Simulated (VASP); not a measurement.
# Gap, carriers and strain in BaC2, part 6 of 10

Wanted: where the band edges of BaC2 lie, how heavy the carriers are and how strain moves the gap. The start is a computed cell from the Materials Project.

VASP 6.6.1, plane waves and PAW; the level of theory is named at each step.

So far, least gap on mesh and path (eV): step 3 (bands on a dense mesh, LDA) 1.47; step 5 (bands with spin-orbit coupling, LDA, spin-orbit coupling) 1.46; step 8 (bands on the mesh of the strain series, LDA) 1.47.

**9. Strained cell, atoms relaxed, strain hydrostatic -0.5 %**

Level of this step: LDA; plane waves and PAW (Ba_sv, C) (VASP).

Strain can move atoms inside the cell where symmetry leaves them free, so a relaxation comes before the gap is read.

File INCAR:

```
SYSTEM = BaC2
PREC = Accurate
ENCUT = 520
EDIFF = 1E-06
NELM = 100
ISMEAR = 0
SIGMA = 0.02
LREAL = .FALSE.
ALGO = Normal
GGA = CA
NBANDS = 15
LORBIT = 11
LWAVE = .FALSE.
LCHARG = .FALSE.
KPAR = 4
IBRION = 2
NSW = 30
ISIF = 2
EDIFFG = -0.003
```

File POSCAR:

```
BaC2
1.0
   -2.1925033950      2.1925033950      3.6163205350
    2.1925033950     -2.1925033950      3.6163205350
    2.1925033950      2.1925033950     -3.6163205350
Ba C
1 2
Direct
    0.0000000000      0.0000000000      0.0000000000
    0.5865157192      0.5865157192      0.0000000000
    0.4134842808      0.4134842808      0.0000000000
```

File KPOINTS:

```
Automatic mesh
0
Gamma
10 10 10
0 0 0
```

Potentials, in the order of the species: Ba_sv and C (LDA family, release 64).

Launch:

```sh
$ mpirun -np 4 vasp_std
```

The program printed:

```text
[... set-up lines as in an earlier step ...]
 entering main loop
       N       E                     dE             d eps       ncg     rms          rms(c)
DAV:   1     0.802056612569E+02    0.80206E+02   -0.82379E+03  3060   0.106E+03
DAV:   2    -0.196334355728E+02   -0.99839E+02   -0.93544E+02  4221   0.193E+02
DAV:   3    -0.252325328537E+02   -0.55991E+01   -0.55786E+01  4107   0.482E+01
DAV:   4    -0.253480152269E+02   -0.11548E+00   -0.11544E+00  4470   0.675E+00
DAV:   5    -0.253496705150E+02   -0.16553E-02   -0.16552E-02  4255   0.643E-01    0.901E+00
DAV:   6    -0.219758212399E+02    0.33738E+01   -0.72958E+00  3725   0.138E+01    0.446E+00
DAV:   7    -0.217750457235E+02    0.20078E+00   -0.17277E+00  4538   0.710E+00    0.190E+00
DAV:   8    -0.217709848176E+02    0.40609E-02   -0.23178E-01  3788   0.272E+00    0.568E-01
DAV:   9    -0.217603548596E+02    0.10630E-01   -0.42800E-02  4068   0.124E+00    0.935E-02
DAV:  10    -0.217608109306E+02   -0.45607E-03   -0.33712E-03  3723   0.350E-01    0.979E-02
DAV:  11    -0.217608377863E+02   -0.26856E-04   -0.22018E-04  4217   0.101E-01    0.157E-02
DAV:  12    -0.217608379749E+02   -0.18860E-06   -0.23680E-05  3769   0.329E-02    0.146E-02
DAV:  13    -0.217608371572E+02    0.81768E-06   -0.67916E-06  4111   0.166E-02
   1 F= -.21760837E+02 E0= -.21760837E+02  d E =-.217608E+02
 curvature:   0.00 expect dE= 0.000E+00 dE for cont linesearch  0.000E+00
 trial: gam= 0.00000 g(F)=  0.188E-01 g(S)=  0.000E+00 ort = 0.000E+00 (trialstep = 0.100E+01)
 search vector abs. value=  0.188E-01
 bond charge predicted
       N       E                     dE             d eps       ncg     rms          rms(c)
DAV:   1    -0.217313287035E+02    0.29509E-01   -0.30222E+00  3060   0.111E+01    0.766E-01
DAV:   2    -0.217150441450E+02    0.16285E-01   -0.42547E-02  4103   0.138E+00    0.348E-01
DAV:   3    -0.217133254294E+02    0.17187E-02   -0.12936E-02  3795   0.670E-01    0.132E-01
DAV:   4    -0.217132723485E+02    0.53081E-04   -0.18819E-03  4012   0.247E-01    0.722E-02
DAV:   5    -0.217132247258E+02    0.47623E-04   -0.28420E-04  3788   0.113E-01    0.113E-02
DAV:   6    -0.217132229153E+02    0.18105E-05   -0.28952E-05  3802   0.349E-02    0.764E-03
DAV:   7    -0.217132221549E+02    0.76042E-06   -0.29108E-06  3963   0.108E-02
   2 F= -.21713222E+02 E0= -.21713222E+02  d E =0.476150E-01
 trial-energy change:    0.047615  1 .order    0.044849   -0.018762    0.108461
 step:   0.1325(harm=  0.1475)  dis= 0.00282  next Energy=   -21.762074 (dE=-0.124E-02)
 bond charge predicted
       N       E                     dE             d eps       ncg     rms          rms(c)
DAV:   1    -0.217753733210E+02   -0.62150E-01   -0.22592E+00  3060   0.954E+00    0.676E-01
DAV:   2    -0.217635116664E+02    0.11862E-01   -0.29637E-02  4152   0.117E+00    0.302E-01
DAV:   3    -0.217621482913E+02    0.13634E-02   -0.11408E-02  3823   0.630E-01    0.989E-02
DAV:   4    -0.217621131286E+02    0.35163E-04   -0.17848E-03  3900   0.243E-01    0.617E-02
DAV:   5    -0.217620702747E+02    0.42854E-04   -0.26258E-04  3802   0.107E-01    0.106E-02
DAV:   6    -0.217620693508E+02    0.92389E-06   -0.25604E-05  3816   0.320E-02    0.636E-03
DAV:   7    -0.217620686110E+02    0.73977E-06   -0.31751E-06  3774   0.110E-02
   3 F= -.21762069E+02 E0= -.21762069E+02  d E =-.123145E-02
 curvature:  -0.07 expect dE=-0.409E-08 dE for cont linesearch -0.409E-08
 trial: gam= 0.00000 g(F)=  0.554E-07 g(S)=  0.000E+00 ort =-0.323E-04 (trialstep = 0.826E+00)
 search vector abs. value=  0.555E-07
 reached required accuracy - stopping structural energy minimisation
```

Run time: 55 s. Hardware: 4 MPI ranks of Intel Xeon Platinum 8259CL at 2.50GHz (Skylake/Cascade Lake), shared host; peak memory 1 GiB; 2.9 min of CPU time.

From OUTCAR (step 9):

```text
   ENCUT  =  520.0 eV  38.22 Ry    6.18 a.u.   8.86  8.86  8.86*2*pi/ulx,y,z

   NELECT =      18.0000    total number of electrons

 E-fermi :   0.3510

 k-point     1 :       0.0000    0.0000    0.0000
  band No.  band energies     occupation
    ...
      5     -10.7538      2.00000
      6      -2.1668      2.00000
      7      -1.5785      2.00000
      8      -0.6985      2.00000
      9      -0.6985      2.00000
     10       3.3341      0.00000
     11       3.3341      0.00000
     12       3.8467      0.00000
     13       4.8588      0.00000
     14       6.0389      0.00000
    ...

  Total       -1.1630102     -1.1630102     -1.0521792      0.0000000      0.0000000      0.0000000
  in kB      -26.7970283    -26.7970283    -24.2433608      0.0000000      0.0000000      0.0000000
  external PRESSURE =     -25.9458058 kB  Pullay stress =       0.0000000 kB

 POSITION                                       TOTAL-FORCE (eV/Angst)
 -----------------------------------------------------------------------------------
      0.00000      0.00000      0.00000         0.000000      0.000000     -0.000000
      0.00000      0.00000      4.24488        -0.000000     -0.000000     -0.000758
      0.00000      0.00000      2.98776        -0.000000     -0.000000      0.000758
 -----------------------------------------------------------------------------------
    total drift:                               -0.000000     -0.000000      0.000000

  FREE ENERGIE OF THE ION-ELECTRON SYSTEM (eV)
  ---------------------------------------------------
  free  energy   TOTEN  =       -21.7620686110 eV

  energy  without entropy=      -21.7620686110  energy(sigma->0) =      -21.76206861

[... 4 parts as in an earlier step ...]

[... 13 further parts left out ...]
```

Step by step:

```tsv
step	energy less that of the first step (eV)	largest force (eV/Å)
1	0.0000	0.4410
2	0.0476	2.5492
3	-0.0012	0.0008
```

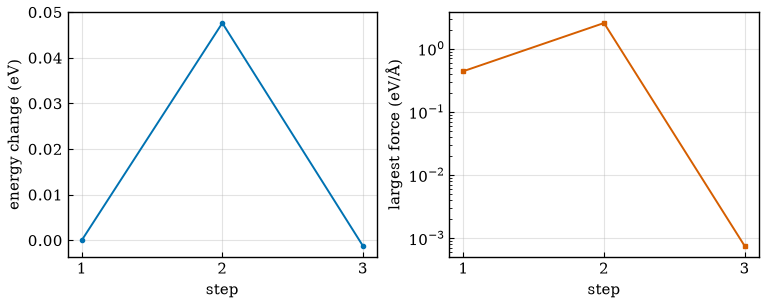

Energy and largest force along the relaxation.

This step gave:

* SCF cycles: 27
* bands: 15
* free energy (TOTEN): -21.76 eV
* Fermi energy: 0.351 eV
* pressure: -2.595 GPa
* least direct gap at k: 0.5, 0.5, 0
* gap on the k-mesh: 1.416 eV
* least direct gap on the k-mesh: 2.163 eV

The relaxation ends 0.4 meV an atom lower, with a largest force of 7.6e-4 eV/Å.

**10. Bands of the strained cell, strain hydrostatic -0.5 %**

The gap is read at the strained, relaxed geometry.

INCAR, as its differences from that of step 9:

```diff
@@ -10,3 +10,3 @@
 GGA = CA
-NBANDS = 15
+NBANDS = 22
 LORBIT = 11
@@ -15,5 +15,2 @@
 KPAR = 4
-IBRION = 2
-NSW = 30
 ISIF = 2
-EDIFFG = -0.003
```

File POSCAR:

```
BaC2
1.0
   -2.1925033950      2.1925033950      3.6163205350
    2.1925033950     -2.1925033950      3.6163205350
    2.1925033950      2.1925033950     -3.6163205350
Ba C
1 2
Direct
    0.0000000000      0.0000000000      0.0000000000
    0.5869053964      0.5869053964      0.0000000000
    0.4130946036      0.4130946036      0.0000000000
```

KPOINTS is that of step 9.

File KPOINTS_OPT:

```
Line mode
16
Line-mode
Reciprocal
  0.00000000   0.00000000   0.00000000 GAMMA
  0.00000000   0.00000000   0.50000000 X

  0.00000000   0.00000000   0.50000000 X
 -0.18378782   0.18378782   0.50000000 Y

 -0.18378782   0.18378782   0.50000000 Y
 -0.34189391   0.34189391   0.34189391 S

 -0.34189391   0.34189391   0.34189391 S
  0.00000000   0.00000000   0.00000000 GAMMA

  0.00000000   0.00000000   0.00000000 GAMMA
  0.50000000   0.50000000  -0.50000000 Z

  0.50000000   0.50000000  -0.50000000 Z
  0.34189391   0.65810609  -0.34189391 S1

  0.34189391   0.65810609  -0.34189391 S1
  0.00000000   0.50000000   0.00000000 N

  0.00000000   0.50000000   0.00000000 N
  0.25000000   0.25000000   0.25000000 P

  0.25000000   0.25000000   0.25000000 P
  0.50000000   0.50000000  -0.18378782 Y1

  0.50000000   0.50000000  -0.18378782 Y1
  0.50000000   0.50000000  -0.50000000 Z

  0.00000000   0.00000000   0.50000000 X
  0.25000000   0.25000000   0.25000000 P
```

Launch:

```sh
$ mpirun -np 4 vasp_std
```

The program printed:

```text
[... set-up lines as in an earlier step ...]
 entering main loop
       N       E                     dE             d eps       ncg     rms          rms(c)
DAV:   1     0.698442946892E+02    0.69844E+02   -0.77577E+03  4488   0.716E+02
DAV:   2    -0.201896561397E+02   -0.90034E+02   -0.83378E+02  5712   0.153E+02
DAV:   3    -0.251845174808E+02   -0.49949E+01   -0.49535E+01  5840   0.327E+01
DAV:   4    -0.252771279031E+02   -0.92610E-01   -0.92573E-01  5884   0.437E+00
DAV:   5    -0.252784125733E+02   -0.12847E-02   -0.12846E-02  5722   0.412E-01    0.893E+00
DAV:   6    -0.219850184093E+02    0.32934E+01   -0.41024E+00  5020   0.933E+00    0.438E+00
DAV:   7    -0.217758625713E+02    0.20916E+00   -0.10339E+00  5398   0.493E+00    0.190E+00
DAV:   8    -0.217698622265E+02    0.60003E-02   -0.12515E-01  5286   0.162E+00    0.478E-01
DAV:   9    -0.217623152207E+02    0.75470E-02   -0.24056E-02  5532   0.868E-01    0.153E-01
DAV:  10    -0.217620939001E+02    0.22132E-03   -0.22086E-03  5264   0.243E-01    0.967E-02
DAV:  11    -0.217620968065E+02   -0.29064E-05   -0.66277E-04  5148   0.132E-01    0.400E-02
DAV:  12    -0.217620701737E+02    0.26633E-04   -0.15074E-04  5148   0.631E-02    0.208E-02
DAV:  13    -0.217620697525E+02    0.42125E-06   -0.10301E-05  5268   0.146E-02    0.772E-03
DAV:  14    -0.217620687534E+02    0.99903E-06   -0.34290E-06  5130   0.977E-03
   1 F= -.21762069E+02 E0= -.21762069E+02  d E =-.489242E-17
 Start KPOINTS_OPT (optional k-point list driver)
k-point batch [1-102\176]
       N       E                     dE             ncg
DAV:   1    -0.644110933257E+04   -0.49289E+05     4488
DAV:   2    -0.149587650652E+05   -0.85177E+04     5762
DAV:   3    -0.154299255494E+05   -0.47116E+03     6004
DAV:   4    -0.154381669810E+05   -0.82414E+01     5908
DAV:   5    -0.154383144388E+05   -0.14746E+00     5674
DAV:   6    -0.154383185550E+05   -0.41162E-02     5874
DAV:   7    -0.154383186809E+05   -0.12594E-03     5210
DAV:   8    -0.154383186851E+05   -0.42134E-05     4038
DAV:   9    -0.154383186853E+05   -0.19562E-06     3674
k-point batch [103-176\176]
       N       E                     dE             ncg
DAV:   1     0.993295117234E+04   -0.45505E+05     3256
DAV:   2     0.374561389223E+04   -0.61873E+04     4354
DAV:   3     0.339801515904E+04   -0.34760E+03     4340
DAV:   4     0.339212222853E+04   -0.58929E+01     4222
DAV:   5     0.339202637404E+04   -0.95854E-01     4166
DAV:   6     0.339202395605E+04   -0.24180E-02     4202
DAV:   7     0.339202389065E+04   -0.65399E-04     3934
DAV:   8     0.339202388879E+04   -0.18564E-05     2782
DAV:   9     0.339202388867E+04   -0.12333E-06     2718
```

Elapsed: 73 s, on 4 MPI ranks; peak memory 1.4 GiB; 3.9 min of CPU time.

Parts of OUTCAR (step 10):

```text
   NELECT =      18.0000    total number of electrons

 E-fermi :   0.2865

 k-point     1 :       0.0000    0.0000    0.0000
  band No.  band energies     occupation
    ...
      5     -10.7538      2.00000
      6      -2.1671      2.00000
      7      -1.5790      2.00000
      8      -0.6989      2.00000
      9      -0.6989      2.00000
     10       3.3340      0.00000
     11       3.3340      0.00000
     12       3.8468      0.00000
     13       4.8588      0.00000
     14       6.0390      0.00000
    ...

  Total       -1.1573787     -1.1573787     -1.0540043      0.0000000     -0.0000000     -0.0000000
  in kB      -26.6672726    -26.6672726    -24.2854141      0.0000000     -0.0000000     -0.0000000
  external PRESSURE =     -25.8733197 kB  Pullay stress =       0.0000000 kB

 POSITION                                       TOTAL-FORCE (eV/Angst)
 -----------------------------------------------------------------------------------
      0.00000      0.00000      0.00000        -0.000000     -0.000000     -0.000000
      0.00000      0.00000      4.24488         0.000000      0.000000     -0.003014
      0.00000      0.00000      2.98776        -0.000000     -0.000000      0.003014
 -----------------------------------------------------------------------------------
    total drift:                               -0.000000     -0.000000      0.000000

  FREE ENERGIE OF THE ION-ELECTRON SYSTEM (eV)
  ---------------------------------------------------
  free  energy   TOTEN  =       -21.7620687534 eV

  energy  without entropy=      -21.7620687534  energy(sigma->0) =      -21.76206875

[... 8 parts as in an earlier step ...]

[... 9 further parts left out ...]
```

This step gave:

```
SCF cycles                        : 14
bands                             : 22
Fermi energy                      : 0.2865 eV
pressure                          : -2.587 GPa
least gap on mesh and path        : 1.416 eV
least direct gap on mesh and path : 2.153 eV
valence top at k                  : 0, 0.5, 0
least direct gap at k             : 0.06667, 0.06667, 0.4333
```

Electronic bands along the path, in eV, zero at the valence-band top; v1 is the highest filled band, c1 the lowest empty one:

```tsv
point	v4	v3	v2	v1	c1	c2	c3	c4
Γ	-2.34	-1.76	-0.88	-0.88	3.16	3.16	3.67	4.68
X	-2.48	-1.24	-0.92	-0.75	1.42	5.49	6.37	7.84
Y	-2.68	-1.64	-1.24	-0.50	2.69	5.49	5.75	6.88
S	-2.80	-1.83	-1.50	-0.39	4.21	4.93	5.89	6.83
Γ	-2.34	-1.76	-0.88	-0.88	3.16	3.16	3.67	4.68
Z	-2.80	-1.02	-1.02	-0.25	2.58	5.88	6.44	6.44
S1	-2.80	-1.83	-1.50	-0.39	4.21	4.93	5.89	6.83
N	-3.35	-2.03	-1.70	0.00	4.69	5.24	5.68	5.99
P	-3.02	-1.15	-1.15	-0.02	2.98	2.98	6.67	7.69
Y1	-2.68	-1.64	-1.24	-0.50	2.69	5.49	5.75	6.88
Z	-2.80	-1.02	-1.02	-0.25	2.58	5.88	6.44	6.44
jump to X	-2.48	-1.24	-0.92	-0.75	1.42	5.49	6.37	7.84
P	-3.02	-1.15	-1.15	-0.02	2.98	2.98	6.67	7.69
```

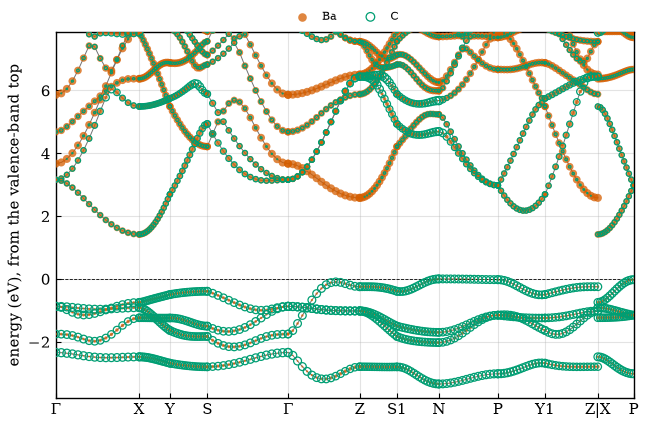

Electronic bands along the path; dots are coloured as in the legend, and their area grows with the weight.

Between step 8 and this run (strain hydrostatic -0.5 %) the value for the least gap on mesh and path moves from 1.47 eV to 1.42 eV.

**11. Strained cell, atoms relaxed, strain hydrostatic 0.5 %**

INCAR, as its differences from that of step 10:

```diff
@@ -10,3 +10,3 @@
 GGA = CA
-NBANDS = 22
+NBANDS = 15
 LORBIT = 11
@@ -15,2 +15,5 @@
 KPAR = 4
+IBRION = 2
+NSW = 30
 ISIF = 2
+EDIFFG = -0.003
```

File POSCAR:

```
BaC2
1.0
   -2.2145386050      2.2145386050      3.6526654650
    2.2145386050     -2.2145386050      3.6526654650
    2.2145386050      2.2145386050     -3.6526654650
Ba C
1 2
Direct
    0.0000000000      0.0000000000      0.0000000000
    0.5865157192      0.5865157192      0.0000000000
    0.4134842808      0.4134842808      0.0000000000
```

KPOINTS is that of step 10.

Launch:

```sh
$ mpirun -np 4 vasp_std
```

The program printed:

```text
[... set-up lines as in an earlier step ...]
 entering main loop
       N       E                     dE             d eps       ncg     rms          rms(c)
DAV:   1     0.835790199001E+02    0.83579E+02   -0.81252E+03  3060   0.105E+03
DAV:   2    -0.191401574624E+02   -0.10272E+03   -0.95935E+02  4202   0.191E+02
DAV:   3    -0.250561906784E+02   -0.59160E+01   -0.58934E+01  4039   0.494E+01
DAV:   4    -0.251872388163E+02   -0.13105E+00   -0.13101E+00  4539   0.730E+00
[...]
DAV:  11    -0.217196421892E+02   -0.24795E-04   -0.23771E-04  4112   0.106E-01    0.147E-02
DAV:  12    -0.217196420449E+02    0.14431E-06   -0.26153E-05  3922   0.342E-02    0.143E-02
DAV:  13    -0.217196415741E+02    0.47077E-06   -0.58606E-06  4013   0.155E-02
   1 F= -.21719642E+02 E0= -.21719642E+02  d E =-.217196E+02
[...]
N       E                     dE             d eps       ncg     rms          rms(c)
DAV:   1    -0.216890298194E+02    0.30612E-01   -0.28016E+00  3060   0.106E+01    0.794E-01
[...]
DAV:   7    -0.216705430168E+02    0.10360E-05   -0.48285E-06  3893   0.133E-02    0.173E-03
DAV:   8    -0.216705430460E+02   -0.29176E-07   -0.45002E-07  2115   0.413E-03
   2 F= -.21670543E+02 E0= -.21670543E+02  d E =0.490985E-01
 trial-energy change:    0.049099  1 .order    0.051874   -0.017065    0.120814
 step:   0.1382(harm=  0.1238)  dis= 0.00280  next Energy=   -21.720828 (dE=-0.119E-02)
[...]
N       E                     dE             d eps       ncg     rms          rms(c)
DAV:   1    -0.217347933018E+02   -0.64250E-01   -0.20948E+00  3060   0.927E+00    0.671E-01
DAV:   2    -0.217221575436E+02    0.12636E-01   -0.33060E-02  4145   0.122E+00    0.305E-01
DAV:   3    -0.217209052033E+02    0.12523E-02   -0.93196E-03  3816   0.567E-01    0.113E-01
DAV:   4    -0.217208574641E+02    0.47739E-04   -0.12661E-03  3970   0.200E-01    0.592E-02
DAV:   5    -0.217208287930E+02    0.28671E-04   -0.21434E-04  3872   0.964E-02    0.108E-02
DAV:   6    -0.217208262750E+02    0.25179E-05   -0.23389E-05  3732   0.315E-02    0.618E-03
DAV:   7    -0.217208258141E+02    0.46096E-06   -0.27234E-06  3809   0.994E-03
   3 F= -.21720826E+02 E0= -.21720826E+02  d E =-.118424E-02
[...]
reached required accuracy - stopping structural energy minimisation
```

It took 58 s on 4 MPI ranks; peak memory 1 GiB; 3.1 min of CPU time.

From OUTCAR (step 11):

```text
  Total       -1.5991553     -1.5991553     -1.7328474      0.0000000      0.0000000      0.0000000
  in kB      -35.7573096    -35.7573096    -38.7466809      0.0000000      0.0000000      0.0000000
  external PRESSURE =     -36.7537667 kB  Pullay stress =       0.0000000 kB

 POSITION                                       TOTAL-FORCE (eV/Angst)
 -----------------------------------------------------------------------------------
     -0.00000      0.00000      0.00000         0.000000      0.000000     -0.000000
      0.00000      0.00000      4.28189         0.000000      0.000000      0.000399
      0.00000      0.00000      3.02344        -0.000000     -0.000000     -0.000399
 -----------------------------------------------------------------------------------
    total drift:                               -0.000000     -0.000000      0.000000

  FREE ENERGIE OF THE ION-ELECTRON SYSTEM (eV)
  ---------------------------------------------------
  free  energy   TOTEN  =       -21.7208258141 eV

  energy  without entropy=      -21.7208258141  energy(sigma->0) =      -21.72082581

[... 2 parts as in an earlier step ...]

[... 2 further parts left out ...]
[key lines of the parts left out:]
E-fermi :   0.1889
```

The steps of the relaxation:

```tsv
step	energy less that of the first step (eV)	largest force (eV/Å)
1	0.0000	0.4206
2	0.0491	2.9773
3	-0.0012	0.0004
```

The relaxation ends 0.4 meV an atom lower, with a largest force of 4.0e-4 eV/Å.

(Continued in part 7 of 10.)

[Lines on the potential files, build, host, timing and source positions are cut from VASP's logs without a mark.]

[Logs are printed without paths, hosts, clocks, repeated set-up lines and the standing remarks that a program may print on its own settings, such as how far it seeks lower states.]

[Hosts, paths, dates, database ids (printed as entryN), source tags and the programs' standing remarks are cut or masked in the printed files.]

[In band tables of VASP the shares of atoms and orbitals are scaled to a sum of 1 inside the atoms' spheres.]
